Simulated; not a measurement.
# InP: crystal structure

InP, hexagonal, space group P6₃mc (No. 186), a = 4.111 Å and c = 6.755 Å. Cell and atoms were relaxed with LDA.

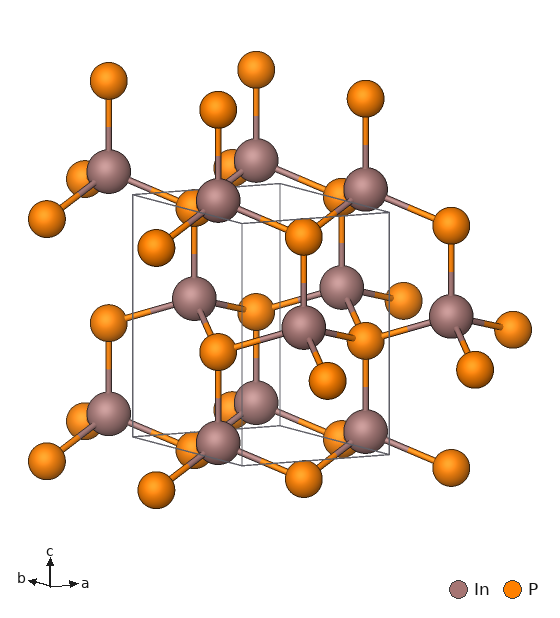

The frame is the conventional cell. Atoms beyond the cell are drawn where they complete the neighbours of those inside.

Around each In lie four P, at the corners of a tetrahedron, 2.52–2.53 Å away. The InP₄ tetrahedra share corners with one another. Each P is bound to four In. Taken together, the bonds run through the whole crystal in three dimensions.

The conventional cell holds 2 formula units in 98.9 Å³, which makes a density of 4.90 g/cm³.

Cost of the run (cell relaxation, LDA, InP, 4 atoms, k-mesh 12×12×6, cutoff 420 eV): 4.5 s of wall time on 4 threads of Intel Xeon Platinum 8559C (Emerald Rapids), shared host.
